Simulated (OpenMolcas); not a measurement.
Cu³⁺: multiconfigurational calculation

Cu³⁺, among 5 point charges of −2 e at 1.95 Å, trigonal bipyramid (D3h), axial distortion 0.87, whose field is part of the energies. Computed at this level: state-averaged SS-CASPT2, IPEA shift 0.25, imaginary shift 0.1 hartree, closed shells 3s 3p correlated, active space 8 electrons in the shell 3d, basis ANO-RCC-VDZP, DKH2 scalar Hamiltonian, spin-orbit coupling by RASSI with atomic mean-field integrals (OpenMolcas).

Input:
```
&GATEWAY
Coord
1

Cu 0.0 0.0 0.0
Basis=ANO-RCC-VDZP
Group=NoSym
NoMove
AngMom=0.0 0.0 0.0
AMFI
XField
5 Angstrom 0
1.950000 0.000000 0.000000 -2.000000
-0.975000 1.688750 0.000000 -2.000000
-0.975000 -1.688750 0.000000 -2.000000
0.000000 0.000000 1.696500 -2.000000
0.000000 0.000000 -1.696500 -2.000000
&SEWARD
&RASSCF
FileOrb=start.orb
Symmetry=1
Spin=3
nActEl=8 0 0
Inactive=9
Ras2=5
CIRoot=10 10 1
SDav=10
CIMx=300
Iter=120 100
PrWF=0.3
OrbListing=Nothing
MaxOrb=0
>>> COPY $Project.JobIph JOB001
&RASSCF
FileOrb=start.orb
Symmetry=1
Spin=1
nActEl=8 0 0
Inactive=9
Ras2=5
CIRoot=15 15 1
SDav=15
CIMx=300
Iter=120 100
PrWF=0.3
OrbListing=Nothing
MaxOrb=0
>>> COPY $Project.JobIph JOB002
&RASSI
NrOfJobIphs=2 10 15
1 2 3 4 5 6 7 8 9 10
1 2 3 4 5 6 7 8 9 10 11 12 13 14 15
IphNames
JOB001
JOB002
EJob
SpinOrbit
DIPRint=1.0
SOCoupling=1000.0
Subsets=2
Property=9
'ANGMOM' 1 'ANGMOM' 2 'ANGMOM' 3 'MLTPL  1' 1 'MLTPL  1' 2 'MLTPL  1' 3
'AMFI' 1 'AMFI' 2 'AMFI' 3
SOProperty=3
'ANGMOM' 1 'ANGMOM' 2 'ANGMOM' 3
>>> COPY JOB001 $Project.JobIph
&CASPT2
Multistate=10 1 2 3 4 5 6 7 8 9 10
NoMult
Frozen=5
IPEA=0.25
Imaginary=0.1
MaxIter=60
WThr=0.0 0.3 0.05
PrWF=0.5
NoMix
>>> COPY JOB002 $Project.JobIph
&CASPT2
Multistate=15 1 2 3 4 5 6 7 8 9 10 11 12 13 14 15
NoMult
Frozen=5
IPEA=0.25
Imaginary=0.1
MaxIter=60
WThr=0.0 0.3 0.05
PrWF=0.5
NoMix
```

The file start.orb holds starting orbitals from an earlier step. A driver script formed the levels outside the program, from RASSI's spin-orbit matrix and the CASPT2 energies (for multi-state variants, the effective Hamiltonian), averaged over the components of each term or state. The log and the time are those of the CASPT2 step.

Launched with:
```bash
OMP_NUM_THREADS=1 MOLCAS_MEM=1689 MOLCAS_PROJECT=a pymolcas a.inp > a.log  # once for each step of the input, in one work folder
```

The program's output (extracts):
```
--- CASPT2 ---
Orbital specifications:
      -----------------------

      Symmetry species                           1
                                                 a
      Frozen orbitals                            5
      Inactive orbitals                          4
      Active orbitals                            5
      Secondary orbitals                        20
      Deleted orbitals                           0
      Number of basis functions                 34
Type of calculation                        SS-CASPT2
      Fock operator                              state-specific
      IPEA shift                                 0.25
      Real shift                                 0.00
      Imaginary shift                            0.10
      The input orbitals will be transformed to quasi-canonical
Reference energy:       -1659.5641214098
      E2 (Non-variational):      -0.4188117959
      Shift correction:          -0.0000810013
      E2 (Variational):          -0.4188927972
      Total energy:           -1659.9830142070
      Residual norm:              0.0000002983
      Reference weight:           0.94956
      Contributions to the CASPT2 correlation energy
      Active & Virtual Only:         -0.2035903112
      One Inactive Excited:          -0.1659592245
      Two Inactive Excited:          -0.0492622602
Reference energy:       -1659.5641214064
      E2 (Non-variational):      -0.4190947638
      Shift correction:          -0.0000812733
      E2 (Variational):          -0.4191760371
      Total energy:           -1659.9832974436
      Residual norm:              0.0000003136
      Reference weight:           0.94948
      Contributions to the CASPT2 correlation energy
      Active & Virtual Only:         -0.2036627216
      One Inactive Excited:          -0.1661536138
      Two Inactive Excited:          -0.0492784284
::    CASPT2 Root  1     Total energy:  -1659.98301421
::    CASPT2 Root  2     Total energy:  -1659.98329744
::    CASPT2 Root  3     Total energy:  -1659.98302651
::    CASPT2 Root  4     Total energy:  -1659.98302665
::    CASPT2 Root  5     Total energy:  -1659.96977801
::    CASPT2 Root  6     Total energy:  -1659.95882838
::    CASPT2 Root  7     Total energy:  -1659.95882755
::    CASPT2 Root  8     Total energy:  -1659.89264522
::    CASPT2 Root  9     Total energy:  -1659.89264485
::    CASPT2 Root 10     Total energy:  -1659.85430990
--- CASPT2 ---
Orbital specifications:
      -----------------------

      Symmetry species                           1
                                                 a
      Frozen orbitals                            5
      Inactive orbitals                          4
      Active orbitals                            5
      Secondary orbitals                        20
      Deleted orbitals                           0
      Number of basis functions                 34
Type of calculation                        SS-CASPT2
      Fock operator                              state-specific
      IPEA shift                                 0.25
      Real shift                                 0.00
      Imaginary shift                            0.10
      The input orbitals will be transformed to quasi-canonical
Reference energy:       -1659.4857700711
      E2 (Non-variational):      -0.4286115621
      Shift correction:          -0.0000817871
      E2 (Variational):          -0.4286933492
      Total energy:           -1659.9144634203
      Residual norm:              0.0000000747
      Reference weight:           0.94839
      Contributions to the CASPT2 correlation energy
      Active & Virtual Only:         -0.2078703943
      One Inactive Excited:          -0.1663677267
      Two Inactive Excited:          -0.0543734411
Reference energy:       -1659.4795445811
      E2 (Non-variational):      -0.4362006423
      Shift correction:          -0.0000873928
      E2 (Variational):          -0.4362880352
      Total energy:           -1659.9158326163
      Residual norm:              0.0000001301
      Reference weight:           0.94632
      Contributions to the CASPT2 correlation energy
      Active & Virtual Only:         -0.2103866845
      One Inactive Excited:          -0.1685308321
      Two Inactive Excited:          -0.0572831258
::    CASPT2 Root  1     Total energy:  -1659.91446342
::    CASPT2 Root  2     Total energy:  -1659.91583262
::    CASPT2 Root  3     Total energy:  -1659.91580077
::    CASPT2 Root  4     Total energy:  -1659.90274467
::    CASPT2 Root  5     Total energy:  -1659.90274481
::    CASPT2 Root  6     Total energy:  -1659.86914139
::    CASPT2 Root  7     Total energy:  -1659.86914213
::    CASPT2 Root  8     Total energy:  -1659.86727104
::    CASPT2 Root  9     Total energy:  -1659.86082456
::    CASPT2 Root 10     Total energy:  -1659.86094430
::    CASPT2 Root 11     Total energy:  -1659.83907339
::    CASPT2 Root 12     Total energy:  -1659.83903651
::    CASPT2 Root 13     Total energy:  -1659.81609788
::    CASPT2 Root 14     Total energy:  -1659.81615946
::    CASPT2 Root 15     Total energy:  -1659.69247585
```

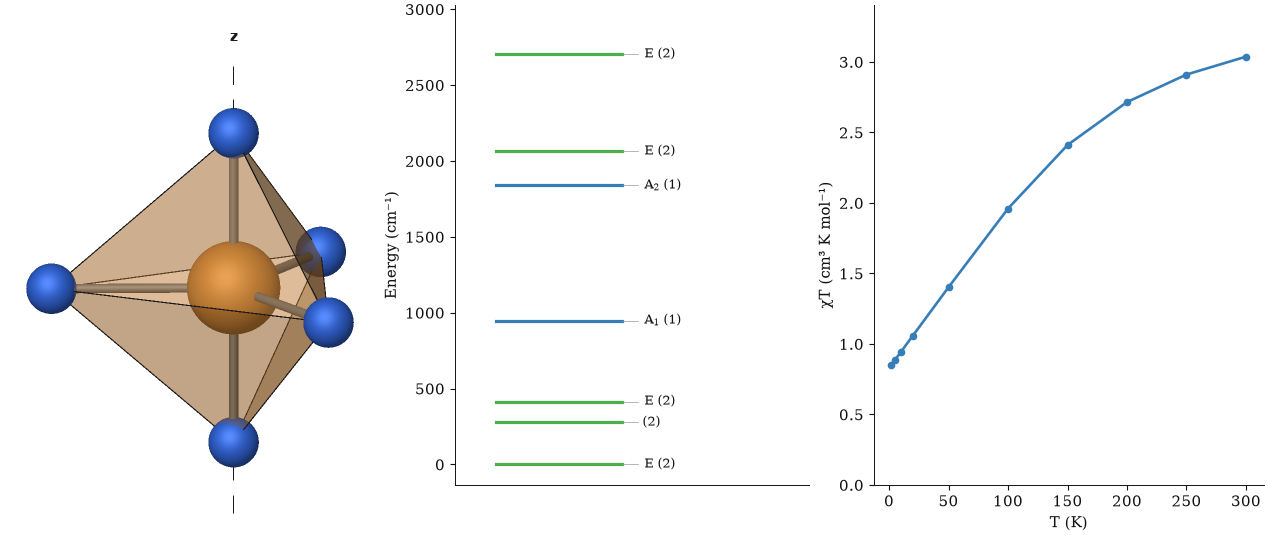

Cu³⁺ (3d⁸) among 5 point charges of −2 e at 1.95 Å, arranged as: trigonal bipyramid (D3h), axial distortion 0.87, with its levels and susceptibility. Labels give the representation in O, Td, D4 or D3 as the site allows (double group for half-integer spin) where it could be assigned and, in brackets, the degeneracy; spin-free states, where drawn, share the zero of the spin-orbit levels. Powder susceptibility by Van Vleck's formula. The ground level is E, doubly degenerate, 100 % from states of spin multiplicity 3. Its principal g values are 0.00, 0.00 and 5.15, easy-axis. The next level lies at 280 cm⁻¹. χT is 0.853 cm³ K mol⁻¹ at 2 K and 3.04 at 300 K, an effective moment of 4.93 μB.

Key numbers:

```tsv
quantity	value
outcome	converged
energy of the lowest spin-free term	−1659.98316 hartree
energy of the lowest spin-orbit level	−1659.98928 hartree
CASPT2 correlation energy	−0.4190 hartree
largest spread among components of a term	62.2 cm⁻¹
lowest reference weight	0.942
hardware	1 CPU thread, shared host
wall time	2.1 s
```

Notes:

The components of ³E, which symmetry makes degenerate, are split by 62 cm⁻¹ in CASPT2. This is an artefact; the levels of such states rest on averages and are uncertain by about as much. Caveats: point charges lack covalency, field too small at true ligand charges.
